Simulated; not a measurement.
**Sb_O (+1) in a 54-atom cell of CaO (Fm-3m)**

How does the lattice of CaO (Fm-3m) respond to Sb_O at charge +1, and which states lie at the filling edge? The model is a cell of 54 host atoms with 1 O taken out and 1 Sb put in.

Calculated with an electronic-structure code; plane-wave PAW DFT, r2SCAN; relaxation and single points of a defect supercell at fixed charge in a uniform background.

## 1. Starting point

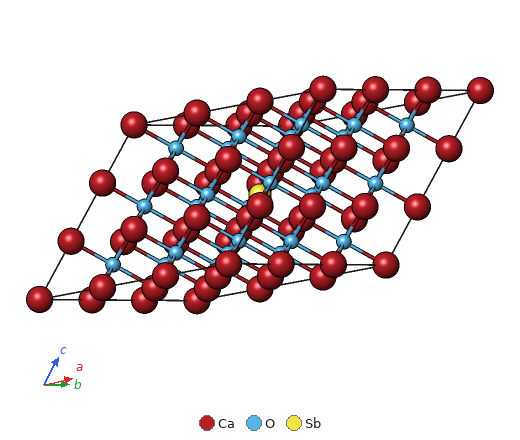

Start, viewed from a free direction; calcium red, oxygen blue, antimony yellow. Bonds to atoms that aren't drawn are left out. Some periodic images of atoms are drawn too.

The cell holds 54 atoms: 27 Ca, 26 O and 1 Sb. Its edges and angles: a = 10.173 Å, b = 10.173 Å, c = 10.173 Å, α = 60.0°, β = 60.0°, γ = 60.0°. It derives from CaO (space group Fm-3m). Nearest the centre at fractional (0.500, 0.500, 0.500): Sb28 at 0.00 Å, Ca51 at 2.40 Å, Ca47 at 2.40 Å, Ca35 at 2.40 Å, Ca45 at 2.40 Å, Ca29 at 2.40 Å, Ca33 at 2.40 Å, O22 at 3.39 Å. The cell carries charge +1.

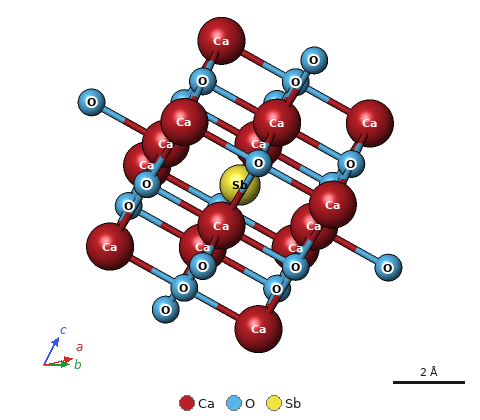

The atoms within 5 Å of the centre.

Known beforehand: the electronic dielectric constant, 3.85, and the static one, 16.67, computed on the host (DFPT, PBEsol, on the r2SCAN cell), and a cell off the functional's own equilibrium shifts the ionic part.

The cell's shortest repeat is 10.2 Å.

The run is spin-polarised, with the moment locked to 2 μB.

## 2. Relaxation, r2SCAN

Random displacements of about 0.05 Å break the site symmetry at the start, so that the relaxation can reach a distorted minimum if there is one. Forces are taken at one point at (¼, ¼, ¼). The cell holds 1 electron fewer than the neutral one, with a uniform background that keeps it neutral on the whole. The moment is locked at 2 μB to get this spin state; other moments, where tried, are runs of their own.

File qp1_M2.relax/input.yaml:

```yaml
crystal:
  lattice:
    - [0.0, 7.19307716, 7.19307716]
    - [7.19307716, 0.0, 7.19307716]
    - [7.19307716, 7.19307716, 0.0]
  atoms:
    - { symbol: Ca, position: [0.0, 0.0, 0.0] }
    - { symbol: O, position: [0.16666667, 0.16666667, 0.16666667] }
    - { symbol: Ca, position: [0.0, 0.0, 0.33333333] }
    - { symbol: O, position: [0.16666667, 0.16666667, 0.5] }
    - { symbol: Ca, position: [0.0, 0.0, 0.66666667] }
    - { symbol: O, position: [0.16666667, 0.16666667, 0.83333333] }
    - { symbol: Ca, position: [0.0, 0.33333333, 0.0] }
    - { symbol: O, position: [0.16666667, 0.5, 0.16666667] }
    - { symbol: Ca, position: [0.0, 0.33333333, 0.33333333] }
    - { symbol: O, position: [0.16666667, 0.5, 0.5] }
    - { symbol: Ca, position: [0.0, 0.33333333, 0.66666667] }
    - { symbol: O, position: [0.16666667, 0.5, 0.83333333] }
    - { symbol: Ca, position: [0.0, 0.66666667, 0.0] }
    - { symbol: O, position: [0.16666667, 0.83333333, 0.16666667] }
    - { symbol: Ca, position: [0.0, 0.66666667, 0.33333333] }
    - { symbol: O, position: [0.16666667, 0.83333333, 0.5] }
    - { symbol: Ca, position: [0.0, 0.66666667, 0.66666667] }
    - { symbol: O, position: [0.16666667, 0.83333333, 0.83333333] }
    - { symbol: Ca, position: [0.33333333, 0.0, 0.0] }
    - { symbol: O, position: [0.5, 0.16666667, 0.16666667] }
    - { symbol: Ca, position: [0.33333333, 0.0, 0.33333333] }
    - { symbol: O, position: [0.5, 0.16666667, 0.5] }
    - { symbol: Ca, position: [0.33333333, 0.0, 0.66666667] }
    - { symbol: O, position: [0.5, 0.16666667, 0.83333333] }
    - { symbol: Ca, position: [0.33333333, 0.33333333, 0.0] }
    - { symbol: O, position: [0.5, 0.5, 0.16666667] }
    - { symbol: Ca, position: [0.33333333, 0.33333333, 0.33333333] }
    - { symbol: Sb, position: [0.5, 0.5, 0.5] }
    - { symbol: Ca, position: [0.33333333, 0.33333333, 0.66666667] }
    - { symbol: O, position: [0.5, 0.5, 0.83333333] }
    - { symbol: Ca, position: [0.33333333, 0.66666667, 0.0] }
    - { symbol: O, position: [0.5, 0.83333333, 0.16666667] }
    - { symbol: Ca, position: [0.33333333, 0.66666667, 0.33333333] }
    - { symbol: O, position: [0.5, 0.83333333, 0.5] }
    - { symbol: Ca, position: [0.33333333, 0.66666667, 0.66666667] }
    - { symbol: O, position: [0.5, 0.83333333, 0.83333333] }
    - { symbol: Ca, position: [0.66666667, 0.0, 0.0] }
    - { symbol: O, position: [0.83333333, 0.16666667, 0.16666667] }
    - { symbol: Ca, position: [0.66666667, 0.0, 0.33333333] }
    - { symbol: O, position: [0.83333333, 0.16666667, 0.5] }
    - { symbol: Ca, position: [0.66666667, 0.0, 0.66666667] }
    - { symbol: O, position: [0.83333333, 0.16666667, 0.83333333] }
    - { symbol: Ca, position: [0.66666667, 0.33333333, 0.0] }
    - { symbol: O, position: [0.83333333, 0.5, 0.16666667] }
    - { symbol: Ca, position: [0.66666667, 0.33333333, 0.33333333] }
    - { symbol: O, position: [0.83333333, 0.5, 0.5] }
    - { symbol: Ca, position: [0.66666667, 0.33333333, 0.66666667] }
    - { symbol: O, position: [0.83333333, 0.5, 0.83333333] }
    - { symbol: Ca, position: [0.66666667, 0.66666667, 0.0] }
    - { symbol: O, position: [0.83333333, 0.83333333, 0.16666667] }
    - { symbol: Ca, position: [0.66666667, 0.66666667, 0.33333333] }
    - { symbol: O, position: [0.83333333, 0.83333333, 0.5] }
    - { symbol: Ca, position: [0.66666667, 0.66666667, 0.66666667] }
    - { symbol: O, position: [0.83333333, 0.83333333, 0.83333333] }
  host:
    repeats: [3, 3, 3]
    atoms:
      - { symbol: Ca, position: [0.0, 0.0, 0.0] }
      - { symbol: O, position: [0.5, 0.5, 0.5] }
total_charge: 1
basis:
  ecutwfc: 500
  xc_grid: 2
hamiltonian:
  xc: r2scan
  pseudopotentials: { kind: paw, paw: { folder: soft_1 } }
kpoints:
  mp_grid: { grid: [1, 1, 1], shift: [0.25, 0.25, 0.25] }
magnetization:
  spin_polarized: true
  initial_magnetization: 2
  spin_locking: { lock_magnetization: hard }
scf:
  occupations: { method: fixed }
  max_iter: 60
output:
  forces: true
  charged_corrections:
    epsilon: 3.85
    static_epsilon: 16.67
    defect_position: [0.5, 0.5, 0.5]
relax:
  f_tol: 0.02
  max_steps: 80
  random_displacement: { amplitude: 0.05, seed: 3753 }
checkpoint:
  write: "../qp1_M2.relax.run"
  compress: false
  write_wavefunctions: true
  write_every: 100000
```

Command:

```
$ dft run input.yaml --threads 4 --pin off --max-ram 15073MiB --backend cpu --events-out ev --progress --plain --runs-dir out
```

Numbers of over 12 decimals in the logs are rounded to 6 here.

The log of the run:

```text
[... repeated set-up lines and file paths are left out, and long positions are rounded to six places ...]
Warning: This run holds its total moment fixed (magnetization.spin_locking.lock_magnetization: hard) and mixes its density by anderson or broyden (scf.mixing.algorithm, typed or taken by auto). [...]
Engine: dft, aarch64-unknown-linux-gnu
Pseudopotentials: kind: paw
Pseudopotential: Ca, paw, valence charge 10, recommended cutoff 500 eV (meta_gga), soft_1/Ca.paw
Pseudopotential: O, paw, valence charge 6, recommended cutoff 500 eV (meta_gga), soft_1/O.paw
Pseudopotential: Sb, paw, valence charge 15, recommended cutoff 500 eV (meta_gga), soft_1/Sb.paw
Functional definition: r2SCAN
  parameter k0 = 0.174
  parameter k1 = 0.065
  parameter a1 = 4.9479
  exchange = r2scan_x(k0 = k0, k1 = k1, a1 = a1)
  correlation = r2scan_c
Crystal: 54 atoms, lattice volume = 744.345 Å³
Basis set: ecut = 500 eV, 18883 PW (Γ), exchange–correlation on 150×150×150 points (8 copies of the dense FFT grid, shifted against one another)
Bands: 275, of which v1, the nominal top of the filled ones, is band 220 counted from 1 (219 counted from 0)
Symmetry: 1 space group operations
k-points: 1
Non-local potential: Ca, projectors of the file, l = 0: 3, l = 1: 2, l = 2: 2
Non-local potential: O, projectors of the file, l = 0: 2, l = 1: 2, l = 2: 1
Non-local potential: Sb, projectors of the file, l = 0: 2, l = 1: 2, l = 2: 2, l = 3: 1
PAW form: soft (Blöchl's): semilocal exchange-correlation on the pseudo side does not see the compensation charge
PAW frozen core: Ca, regenerated for the run's functional (the file was generated under x = pbe(κ = 0.804, μ = 0.219515), c = pbe(β = 0.066725))
PAW frozen core: O, regenerated for the run's functional (the file was generated under x = pbe(κ = 0.804, μ = 0.219515), c = pbe(β = 0.066725))
PAW frozen core: Sb, regenerated for the run's functional (the file was generated under x = pbe(κ = 0.804, μ = 0.219515), c = pbe(β = 0.066725))
PAW one-centre angular grid: Ca, 302 points (default); XC on 160 Gauss nodes
PAW one-centre angular grid: O, 302 points (default); XC on 160 Gauss nodes
PAW one-centre angular grid: Sb, 590 points (default); XC on 160 Gauss nodes
Initial density: superposition of atomic densities (chi_scale 0.1, normalization cell, long waves kept (reshape's long-wave potential 0.30 eV rms))
Starting moments: Σ|m| = 2 μB on 54 of 54 sites
Initial wavefunctions: pseudopotential atomic-orbital guess
Functional: x = r2scan, c = r2scan; τ floored in thin density (d = 2e-4 eV/Å³)
SCF iter   1: F=—  HF=-70575.186398 eV  |F-HF|=—  |Δ(HF+E_count)|=         —  Δρ=5.12e-2 (↑4.58e-2 ↓5.12e-2)  dr2=8.35e1  dr2_τ=4.23e-1  dr2_m=1.59e-1  M=2.000 μB ∫|m|=2.073 μB  β_m=1.20  ethr=3.10e-3  ⟨swp⟩=7.0  Hψ=2546  notcnv=0  defer=102
preconditioner: auto → Resta (q_TF=auto, 2.499 Å⁻¹)  ε∞=3.1  [insulator: Δε(μ)=0.180 eV  Ē_g=18.025 eV  n_scr=180 (ndim 8)  ℏωp=26.4 eV  f_vac=0.000  ε∞_Penn≈3.1]
spin=Collinear: Resta preconditioning applied to the charge; magnetization (m = ρ↑ − ρ↓) channel mixes plain (no charge-response kernel on spin).
SCF iter   2: F=—  HF=-70564.073104 eV  |F-HF|=—  |Δ(HF+E_count)|=    1.11e1  Δρ=2.02e-2 (↑1.98e-2 ↓2.02e-2)  dr2=1.32e1  dr2_τ=2.97e-1  dr2_m=1.99e-1  M=2.000 μB ∫|m|=2.358 μB  β_m=1.20  ethr=3.10e-3  ⟨swp⟩=3.5  Hψ=992  notcnv=0  defer=105  κ⁻¹=1.0e0(r=1)
SCF iter   3: F=—  HF=-70563.957471 eV  |F-HF|=—  |Δ(HF+E_count)|=   1.16e-1  Δρ=1.33e-2 (↑1.27e-2 ↓1.33e-2)  dr2=5.56e0  dr2_τ=5.59e-2  dr2_m=3.74e-2  M=2.000 μB ∫|m|=2.357 μB  β_m=1.20  ethr=3.00e-3  ⟨swp⟩=2.5  Hψ=680  notcnv=0  defer=102  κ⁻¹=4.8e-2(r=2)
SCF iter   4: F=—  HF=-70564.865029 eV  |F-HF|=—  |Δ(HF+E_count)|=   9.08e-1  Δρ=8.04e-3 (↑8.04e-3 ↓7.81e-3)  dr2=1.91e0  dr2_τ=2.21e-2  dr2_m=1.63e-2  M=2.000 μB ∫|m|=2.238 μB  β_m=1.20  ethr=1.26e-3  ⟨swp⟩=3.0  Hψ=625  notcnv=0  defer=106  κ⁻¹=1.6e-2(r=3)
SCF iter   5: F=—  HF=-70565.329944 eV  |F-HF|=—  |Δ(HF+E_count)|=   4.65e-1  Δρ=3.96e-3 (↑3.54e-3 ↓3.96e-3)  dr2=2.62e-1  dr2_τ=6.56e-3  dr2_m=5.63e-3  M=2.000 μB ∫|m|=2.193 μB  β_m=1.20  ethr=4.35e-4  ⟨swp⟩=3.5  Hψ=966  notcnv=0  defer=106  κ⁻¹=2.9e-3(r=4)
SCF iter   6: F=—  HF=-70565.392152 eV  |F-HF|=—  |Δ(HF+E_count)|=   6.22e-2  Δρ=2.25e-3 (↑2.20e-3 ↓2.25e-3)  dr2=9.22e-2  dr2_τ=2.08e-3  dr2_m=2.82e-4  M=2.000 μB ∫|m|=2.204 μB  β_m=1.20  ethr=5.95e-5  ⟨swp⟩=3.5  Hψ=694  notcnv=0  defer=106  κ⁻¹=6.4e-4(r=5)
SCF iter   7: F=—  HF=-70565.412342 eV  |F-HF|=—  |Δ(HF+E_count)|=   2.02e-2  Δρ=9.56e-4 (↑8.78e-4 ↓9.56e-4)  dr2=1.79e-2  dr2_τ=3.88e-4  dr2_m=3.24e-4  M=2.000 μB ∫|m|=2.206 μB  β_m=1.20  ethr=2.10e-5  ⟨swp⟩=4.0  Hψ=849  notcnv=0  defer=106  κ⁻¹=1.9e-4(r=6)
SCF iter   8: F=—  HF=-70565.417091 eV  |F-HF|=—  |Δ(HF+E_count)|=   4.75e-3  Δρ=3.52e-4 (↑3.15e-4 ↓3.52e-4)  dr2=3.34e-3  dr2_τ=4.79e-5  dr2_m=4.25e-5  M=2.000 μB ∫|m|=2.198 μB  β_m=1.20  ethr=4.07e-6  ⟨swp⟩=3.0  Hψ=924  notcnv=0  defer=106  κ⁻¹=3.1e-5(r=7)
SCF iter   9: F=—  HF=-70565.419296 eV  |F-HF|=—  |Δ(HF+E_count)|=   2.20e-3  Δρ=2.26e-4 (↑1.99e-4 ↓2.26e-4)  dr2=1.27e-3  dr2_τ=1.65e-5  dr2_m=9.22e-6  M=2.000 μB ∫|m|=2.196 μB  β_m=1.20  ethr=7.58e-7  ⟨swp⟩=2.5  Hψ=1022  notcnv=0  defer=106  κ⁻¹=6.4e-6(r=8)
SCF iter  10: F=—  HF=-70565.419500 eV  |F-HF|=—  |Δ(HF+E_count)|=   2.04e-4  Δρ=1.14e-4 (↑1.14e-4 ↓1.11e-4)  dr2=3.64e-4  dr2_τ=3.96e-6  dr2_m=2.65e-6  M=2.000 μB ∫|m|=2.196 μB  β_m=1.20  ethr=2.89e-7  ⟨swp⟩=2.5  Hψ=926  notcnv=0  defer=106  κ⁻¹=1.8e-5(r=8)
SCF iter  11: F=—  HF=-70565.419518 eV  |F-HF|=—  |Δ(HF+E_count)|=   1.78e-5  Δρ=5.86e-5 (↑4.61e-5 ↓5.86e-5)  dr2=6.40e-5  dr2_τ=6.36e-7  dr2_m=6.46e-6  M=2.000 μB ∫|m|=2.196 μB  β_m=1.20  ethr=8.28e-8  ⟨swp⟩=3.0  Hψ=1002  notcnv=0  defer=106  κ⁻¹=1.2e-5(r=8)
SCF iter  12: F=—  HF=-70565.419561 eV  |F-HF|=—  |Δ(HF+E_count)|=   4.27e-5  Δρ=6.25e-5 (↑3.02e-5 ↓6.25e-5)  dr2=4.79e-5  dr2_τ=6.17e-7  dr2_m=5.72e-6  M=2.000 μB ∫|m|=2.197 μB  β_m=1.20  ethr=1.46e-8  ⟨swp⟩=3.0  Hψ=1002  notcnv=0  defer=106  κ⁻¹=7.2e-6(r=8)
SCF iter  13: F=—  HF=-70565.419587 eV  |F-HF|=—  |Δ(HF+E_count)|=   2.62e-5  Δρ=5.93e-5 (↑3.10e-5 ↓5.93e-5)  dr2=4.05e-5  dr2_τ=7.63e-7  dr2_m=4.13e-6  M=2.000 μB ∫|m|=2.197 μB  β_m=1.20  ethr=1.09e-8  ⟨swp⟩=3.0  Hψ=1028  notcnv=0  defer=106  κ⁻¹=8.7e-6(r=8)
SCF iter  14: F=—  HF=-70565.419610 eV  |F-HF|=—  |Δ(HF+E_count)|=   2.29e-5  Δρ=5.05e-5 (↑2.93e-5 ↓5.05e-5)  dr2=2.98e-5  dr2_τ=6.46e-7  dr2_m=2.61e-6  M=2.000 μB ∫|m|=2.197 μB  β_m=1.20  ethr=9.20e-9  ⟨swp⟩=3.0  Hψ=1054  notcnv=0  defer=106  κ⁻¹=9.2e-6(r=8)
[...]
SCF iter   5: F=—  HF=-70571.674863 eV  |F-HF|=—  |Δ(HF+E_count)|=   1.45e-3  Δρ=2.62e-5 (↑2.59e-5 ↓2.62e-5)  dr2=1.28e-5  dr2_τ=3.76e-7  dr2_m=4.09e-8  M=2.000 μB ∫|m|=2.200 μB  β_m=1.20  ethr=1.19e-8  ⟨swp⟩=2.0  Hψ=616  notcnv=0  defer=96  κ⁻¹=2.3e-4(r=4)
SCF iter   6: F=—  HF=-70571.674866 eV  |F-HF|=—  |Δ(HF+E_count)|=   2.36e-6  Δρ=8.39e-6 (↑7.20e-6 ↓8.39e-6)  dr2=1.72e-6  dr2_τ=2.93e-8  dr2_m=4.80e-8  M=2.000 μB ∫|m|=2.200 μB  β_m=1.20  ethr=2.90e-9  ⟨swp⟩=2.5  Hψ=831  notcnv=0  defer=96  κ⁻¹=4.6e-5(r=5)
SCF iter   7: F=—  HF=-70571.674866 eV  |F-HF|=—  |Δ(HF+E_count)|=   4.71e-7  Δρ=6.40e-6 (↑5.22e-6 ↓6.40e-6)  dr2=1.05e-6  dr2_τ=1.04e-8  dr2_m=6.22e-9  M=2.000 μB ∫|m|=2.200 μB  β_m=1.20  ethr=3.90e-10  ⟨swp⟩=2.5  Hψ=727  notcnv=0  defer=96  κ⁻¹=6.4e-6(r=6)
SCF iter   8: F=—  HF=-70571.674866 eV  |F-HF|=—  |Δ(HF+E_count)|=   6.67e-8  Δρ=2.56e-6 (↑2.56e-6 ↓2.09e-6)  dr2=2.06e-7  dr2_τ=1.04e-9  dr2_m=2.00e-9  M=2.000 μB ∫|m|=2.200 μB  β_m=1.20  ethr=2.39e-10  ⟨swp⟩=2.5  Hψ=945  notcnv=0  defer=96  κ⁻¹=2.2e-6(r=7)
SCF iter   9: F=—  HF=-70571.674866 eV  |F-HF|=—  |Δ(HF+E_count)|=   3.27e-8  Δρ=1.45e-6 (↑1.37e-6 ↓1.45e-6)  dr2=2.19e-8  dr2_τ=6.03e-10  dr2_m=3.53e-9  M=2.000 μB ∫|m|=2.200 μB  β_m=1.20  ethr=2.27e-11  ⟨swp⟩=4.0  Hψ=1600  notcnv=0  κ⁻¹=1.2e-6(r=8)
SCF iter  10: F=—  HF=-70571.674866 eV  |F-HF|=—  |Δ(HF+E_count)|=   3.53e-8  Δρ=9.00e-7 (↑4.03e-7 ↓9.00e-7)  dr2=9.95e-9  dr2_τ=1.08e-10  dr2_m=1.27e-9  M=2.000 μB ∫|m|=2.200 μB  β_m=1.20  ethr=4.97e-12  ⟨swp⟩=4.0  Hψ=1546  notcnv=0  κ⁻¹=4.6e-6(r=8)
SCF iter  11: F=-70571.674866 eV  HF=-70571.674866 eV  |F-HF|=1.48e-9  |Δ(HF+E_count)|=   7.12e-9  Δρ=7.28e-7 (↑3.78e-7 ↓7.28e-7)  dr2=6.78e-9  dr2_τ=8.74e-11  dr2_m=6.37e-10  M=2.000 μB ∫|m|=2.200 μB  ethr=2.26e-12  ⟨swp⟩=4.0  Hψ=1541  notcnv=0
SCF 8 converged in 11 iterations: F = -70571.674866 eV  dr2 = 6.78e-9
relax step   8: F+E_penalty+E_count = -70571.67486616 eV  Δ(F+E_penalty+E_count) = -9.946e-4 eV  max|allowed force component| = 1.181e-2 eV/Å  Δτ_max = 0.0044 Å  (11 SCF iters, accepted)
NSCF: frozen V_eff on 1 k-points
the band table was solved once a step of the walk had ended and its energy, with any forces and stress, was formed, with the checks that follow a solve (2479 applications of the Hamiltonian). They found nothing against the state; [...]
iter 1 solved again at ethr=1.55e-12 eV; its pass at ethr=3.10e-3 eV (dr2=6.82e-9 eV) is discarded
SCF iter   1: F=—  HF=-70571.674866 eV  |F-HF|=—  |Δ(HF+E_count)|=         —  Δρ=7.27e-7 (↑3.78e-7 ↓7.27e-7)  dr2=6.78e-9  dr2_τ=8.71e-11  dr2_m=6.36e-10  M=2.000 μB ∫|m|=2.200 μB  β_m=1.20  ethr=1.55e-12  ⟨swp⟩=2.0  Hψ=1950  notcnv=0
SCF iter   2: F=-70571.674866 eV  HF=-70571.674866 eV  |F-HF|=1.51e-9  |Δ(HF+E_count)|=   5.36e-9  Δρ=7.29e-7 (↑3.38e-7 ↓7.29e-7)  dr2=9.51e-9  dr2_τ=4.93e-11  dr2_m=4.04e-10  M=2.000 μB ∫|m|=2.200 μB  ethr=1.54e-12  ⟨swp⟩=3.5  Hψ=1375  notcnv=0
SCF 9 converged in 2 iterations: F = -70571.674866 eV  dr2 = 9.51e-9
NSCF: frozen V_eff on 1 k-points
the band table was solved once a step of the walk had ended and its energy, with any forces and stress, was formed, with the checks that follow a solve (1780 applications of the Hamiltonian). They found nothing against the state; [...]
SCF converged after 2 iterations
Stability not checked: this state was not tested for a lower state beside it, because the mixer in use, unlike msr1, does not test its closes by its own steps (another_mixer; see scf.mixing.algorithm and scf.lower_state_search)
Magnetization: 2.0000 μB (221.0000 up, 219.0000 down)
Absolute magnetization: 2.2118 μB (∫|ρ↑−ρ↓|, with the PAW one-centre terms)
Spin contamination: 0.0089 ħ² per cell (⟨S²⟩ above its minimum at these occupations)
Per-site moments (μB) at R_I (Å): [(0.00183081, 0.956909), (-0.000420548, 0.984645), (0.000291502, 0.983769), [... 51 left out ...]
Free energy (F): -70571.674866 eV
Harris-Foulkes:  -70571.674866 eV  (|F-HF|=1.51e-9)
Internal energy: -70571.674866 eV  (E = F + TS)
E sigma→0 (E₀):  -70571.674866 eV
Fermi energy:    9.246279 (↑ 8.935369, ↓ 9.246279) eV
--- Per-component energies (eV) ---
  E_band       = -3047.207470
  E_kinetic    = 11534.274844
  E_local      = -24838.160271  (includes V_loc(G=0)·N_el)
  E_nonlocal   = 4157.216597
  E_hartree    = 8368.676453
  E_xc         = -5424.294877
  E_vxc        = -7687.708576  (∫ρ·V_xc dr)
  E_paw        = -32371.108608  (= ΣΔE_a)
  E_vpaw       = -3420.685972  (= ΣTr[D̂ρ^β])
  E_aug_tail   = 0.006974  (compensation charges beyond the density's cutoff)
  E_vtau       = 470.495970  (kinetic-family band-sum trace: ∫τ·v_τ [+ j·A + Jᵃ·Aᵃ] dr)
  E_ewald      = -31992.003595
  E_core_change = -6.282382  (= ΣΔE_core)
  E_smearing   = -0.000000  (= −TS)
  E_closure    = 0.000000  (closes the sum)
  E_deformation_potential = 19.795888  (in the stress; not in F)
  Σ components = -70571.674866   (vs F -70571.674866, Δ=0.00e0)
--- Forces (eV/Å), atoms counted from 1 ---
  atom   1  Ca     0.00172195    -0.00400167    -0.00502301
  atom   2  O      0.00284928     0.00358310     0.00466431
  [... 9 atoms left out ...]
  atom  12  O      0.00234701    -0.00278356     0.00094039
  [... 15 atoms left out ...]
  atom  28  Sb    -0.00241323     0.00303334     0.00065830
  atom  29  Ca     0.00518242     0.00304266    -0.00144021
  atom  30  O     -0.00192639    -0.00518798    -0.00181972
  [... 1 atom left out ...]
  atom  32  O      0.00199391    -0.00193265    -0.00150525
  atom  33  Ca     0.00285516     0.01031702    -0.00685087
  [... 1 atom left out ...]
  atom  35  Ca     0.00453160     0.00865947     0.00172779
  [... 9 atoms left out ...]
  atom  45  Ca     0.00354935     0.00474875    -0.00204029
  [... 1 atom left out ...]
  atom  47  Ca     0.00410281     0.01211858     0.00426180
  [... 3 atoms left out ...]
  atom  51  Ca     0.01200918     0.01003198     0.00296219
  [... 3 atoms left out ...]
  max |Σ_I F_I| component: 5.24e-2 eV/Å
--- Charged-cell corrections in eV (Makov–Payne, q = +1.000 e, ε = 16.670) ---
  F (periodic)     = -70571.674866  (uncorrected; the corrections below are reported, never added to it)
  E_corr1          = +0.137647  (monopole, q²α_M/2εL)
  F Makov-Payne    = -70571.537219  (F + E_corr1; no measured alignment; for a localised charge, not one spread in a band: unchecked)
  no potential alignment in this run, which stands beside a crystal: run the host's input off dft write-host-input, and read the two finished runs by dft place-levels (neither reads a slab, a wire or a sheet, whose cell leaves a vacuum)
--- Band table (eV) ---
  k-point 0 ↑: bands = ["-31.1993", "-31.1764", "-31.1638", "-31.1633", [... 267 left out ...] "16.2268", "16.2279", "16.2316", "16.3186"]
  k-point 0 ↓: bands = ["-31.1838", "-31.1585", "-31.1415", "-31.1414", [... 267 left out ...] "16.2416", "16.2427", "16.2500", "16.3610"]
--- Relaxed structure (8 steps of the walk, 7 accepted, 0 SCFs on fresh bases) ---
  F+E_penalty+E_count = -70571.67486616 eV   max|allowed force component| = 1.181e-2 eV/Å
  atoms:
    - { symbol: Ca, position: [-0.000261, -0.000581, 0.000749] }
    - { symbol: O, position: [0.165826, 0.165450, 0.167032] }
    [... 9 atoms left out ...]
    - { symbol: O, position: [0.166038, 0.499279, 0.834594] }
    [... 15 atoms left out ...]
    - { symbol: Sb, position: [0.499552, 0.499584, 0.500786] }
    - { symbol: Ca, position: [0.311349, 0.310891, 0.685445] }
    - { symbol: O, position: [0.499803, 0.499398, 0.839909] }
    [... 1 atom left out ...]
    - { symbol: O, position: [0.499710, 0.833086, 0.167056] }
    - { symbol: Ca, position: [0.311310, 0.684288, 0.312084] }
    [... 1 atom left out ...]
    - { symbol: Ca, position: [0.314715, 0.687967, 0.689294] }
    [... 9 atoms left out ...]
    - { symbol: Ca, position: [0.684497, 0.310991, 0.312292] }
    [... 1 atom left out ...]
    - { symbol: Ca, position: [0.688089, 0.314537, 0.689239] }
    [... 3 atoms left out ...]
    - { symbol: Ca, position: [0.688274, 0.687757, 0.315769] }
    [... 3 atoms left out ...]
```

It took 7.5 min on 4 threads of Arm Neoverse V2, shared host; peak memory 3.3 GiB; 29 min of CPU time.

(Continued in part 2 of 2.)

[Logs are printed without paths, hosts, clocks, repeated set-up lines and the standing remarks that a program may print on its own settings, such as how far it seeks lower states.]

[Hosts, paths, dates, database ids (printed as entryN), source tags and the programs' standing remarks are cut or masked in the printed files.]

[A defect's name tells the site on which it was built; relaxed atoms can leave that site.]

[For some hosts the program warned that the k-mesh of the response run may be too coarse for force constants and the static dielectric constant; such warnings are not shown here.]
